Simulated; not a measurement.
# Where the states of 1H-MoSe₂ monolayer lie

1H-MoSe₂ monolayer; a = 3.288 Å in the plane. An LDA calculation by the program (a plane-wave cutoff of 420 eV and 12 × 12 × 1 k-points). The curves are smoothed (Gaussian, σ = 0.15 eV). Zero is the top of the valence band. Much of the empty weight without a curve is what the projection leaves unassigned; the run counts them as Mo 5p, though other empty shells have a part in them.

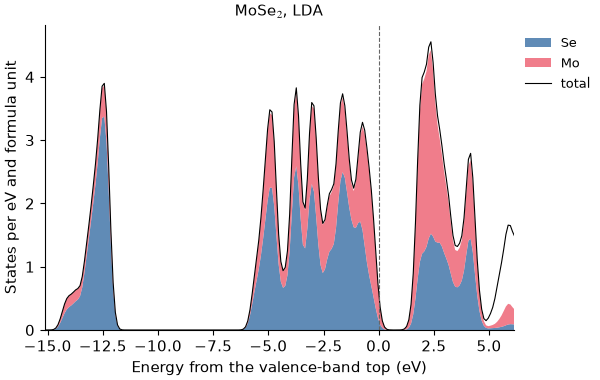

The uppermost 1 eV of the filled states is a mix of Mo 4d (55 %) and Se 4p (41 %). Above the gap of 1.5 eV, the first 1.5 eV of empty states are mostly Mo 4d (61 %) with Se 4p (33 %). Two groups of filled states stand apart in the plot, 6.1 eV from each other: 14 electrons per formula unit between −5.9 and 0.0 eV (Se 4p leads) and 4 electrons per formula unit between −14.5 and −12.0 eV (Se 4s leads). The highest peak of filled states in the plot, at about −12.4 eV, is mostly Se 4s (85 %) with Mo 4d (12 %).

LDA as a rule gives too small a gap.

Measured cost: 21 s on 4 threads of AMD EPYC 7R13 (Zen 3), shared host (SCF, states at listed k-points, fields at the nuclei and DOS, LDA, MoSe2, 3 atoms, k-mesh 12×12×1, cutoff 420 eV).
